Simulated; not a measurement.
# Ni: spin-wave dispersion

Nickel (Ni, space group Fm3̄m, No. 225), with a = 3.524 Å. Magnons computed with LDA in FLEUR, from exchange couplings between the atomic moments.

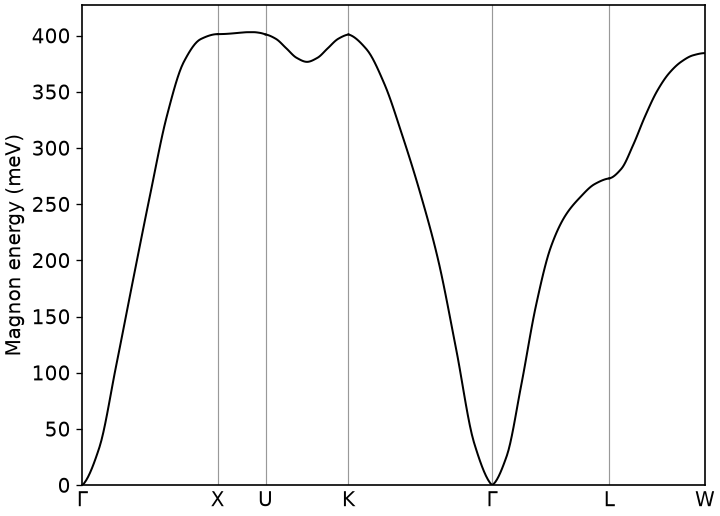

The order computed is ferromagnetic, with moments of 0.63 μB on Ni. The one branch reaches up to 403.1 meV, between U and X, about 25 % of the way from U. Spin–orbit coupling, which would open a small gap at Γ, and the damping by electron–hole excitations are left out. In a metal that damping can wash out the upper part of the spectrum.

Measured cost of this study's runs, whether or not they are used above (FLEUR, Ni, 1 atom), all on 4 MPI ranks of Intel Xeon 6975P-C (Granite Rapids), shared host:

| run | level | k-mesh | q-mesh | wall time |
| --- | --- | --- | --- | --- |
| SCF | LDA, LAPW, spin-polarised | 12×12×12 | – | 30 s |
| force theorem on a stored density | LDA, LAPW | 12×12×12 | 6×6×6 | 42 s |
| force theorem on a stored density | LDA, LAPW | 14×14×14 | – | 45 s |

Each time is that of one step. Some steps read the files of earlier runs, which need not all be listed here.
